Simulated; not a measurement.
## BP (F-43m): optical mode 1 T2, moving along [110] against strain, fitted and tested on a withheld row

System: BP (F-43m), 1 B and 1 P in the cell. From the study “BP (F-43m): modes against uniaxial strain along [110]”.

Method: DFT PBE, scalar-relativistic, plane waves, PAW; PAW set soft_1. Settings shared by all rows: cutoff 420 eV. These are harmonic frequencies at zero temperature: anharmonic shifts, linewidths and thermal expansion are left out. Only the zone centre was solved, so an instability at another wavevector cannot show here.

Without the LO-TO term; optical modes are counted from below at rest and tracked from member to member by their patterns, and modes that stay within 0.3 cm⁻¹ of each other stand once; labels, where given, are those at rest; the edges not held and the atoms are relaxed in each cell.

Results; the value marked ? is withheld:

| strain (%) | optical mode 1 T2, moving along [110] (cm⁻¹) |
| --- | --- |
| -4 | 843.01 |
| -3 | 833.19 |
| -2 | 822.63 |
| -1 | 811.43 |
| 0 | 799.59 |
| 1 | 787.09 |
| 2 | 774.04 |
| 3 | ? |
| 4 | 746.36 |

**Question.** Choose a law, fit it, and give the withheld optical mode 1 T2, moving along [110] (strain = 3 %).

**Law.** A mode that keeps its pattern shifts smoothly with strain, linearly at first; a cubic holds the slope and its change. In symbols, ω = c0 + c1 x + c2 x² + c3 x³, x in %, with optical mode 1 T2, moving along [110] in cm⁻¹.

**Fit.** Least squares on 8 rows gives c0 = 799.568, c1 = -12.1725, c2 = -0.30532 and c3 = 0.0056925.

| strain (%) | computed | fit | computed − fit |
| --- | --- | --- | --- |
| -4 | 843.01 | 843.009 | 0.001 |
| -3 | 833.19 | 833.184 | 0.006 |
| -2 | 822.63 | 822.646 | -0.016 |
| -1 | 811.43 | 811.429 | 0.001 |
| 0 | 799.59 | 799.568 | 0.022 |
| 1 | 787.09 | 787.096 | -0.006 |
| 2 | 774.04 | 774.047 | -0.007 |
| 4 | 746.36 | 746.357 | 0.003 |

At zero strain the mode shifts by -12.2 cm⁻¹, or -1.52 %, for each percent of strain.

**Prediction.** At strain = 3 % the law predicts 760.456 cm⁻¹. The computed value is 760.44 cm⁻¹, 0.016 below the prediction (under 0.1 % of it). The row lies between fitted rows, so this is an interpolation. The miss is 1.6 times the rms residual of the fit, 0.010.

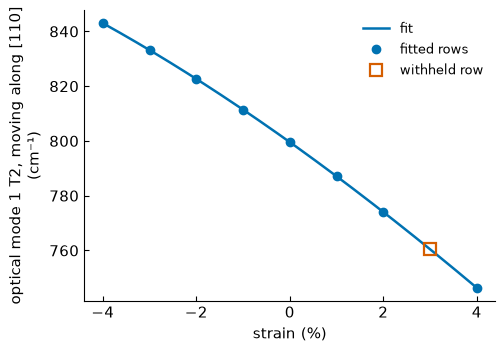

The rows, the fitted law and the withheld row.

Measured cost of this study's runs, whether or not they are used above (PBE, BP, 2 atoms, cutoff 420 eV), all on 4 threads of Arm Neoverse V2, shared host:

| run | k-mesh | runs | wall time |
| --- | --- | --- | --- |
| cell relaxation | 10×10×10 | 1 | 1.4 s |
| cell relaxation | 12×12×12 | 9 | 1.1 to 8.9 s each |
| DFPT phonons | 12×12×12 | 9 | 7.6 to 9 s each |

[Hosts, paths, dates, database ids (printed as entryN), source tags and the programs' standing remarks are cut or masked in the printed files.]
